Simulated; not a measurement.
# As on the Sr site in SrO: how the atoms around it move

As on the Sr site in SrO, a crystal with space group Fm3̄m: charge state +1, in a supercell of 54 atoms. The atoms were relaxed with r²SCAN.

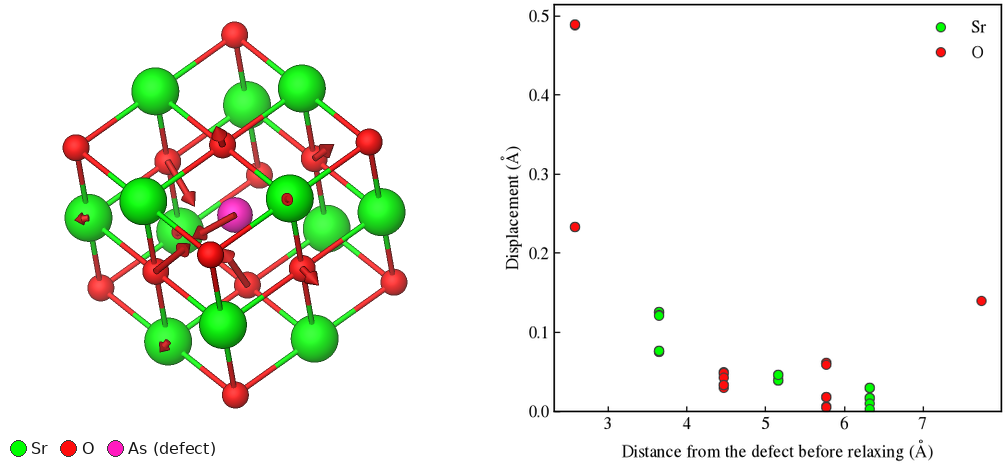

Left: the surroundings of the defect before relaxing, with arrows 3 times as long as the displacements. Right: how far each other atom moves.

The nearest neighbours of the As atom are six O. Some of them move toward it and others away: O from 2.58 Å to 1.86–3.11 Å. As itself leaves the site's centre by 0.48 Å. The largest displacement of another atom is 0.49 Å; beyond 5.5 Å, half the shortest distance between a defect and its periodic image, no atom moves by more than 0.15 Å.

Run time: 3.8 min on 4 threads of Arm Neoverse V1, shared host (relaxation of atoms, r2SCAN, Sr26AsO27, 54 atoms, charge +1, k-mesh 1×1×1, cutoff 500 eV).
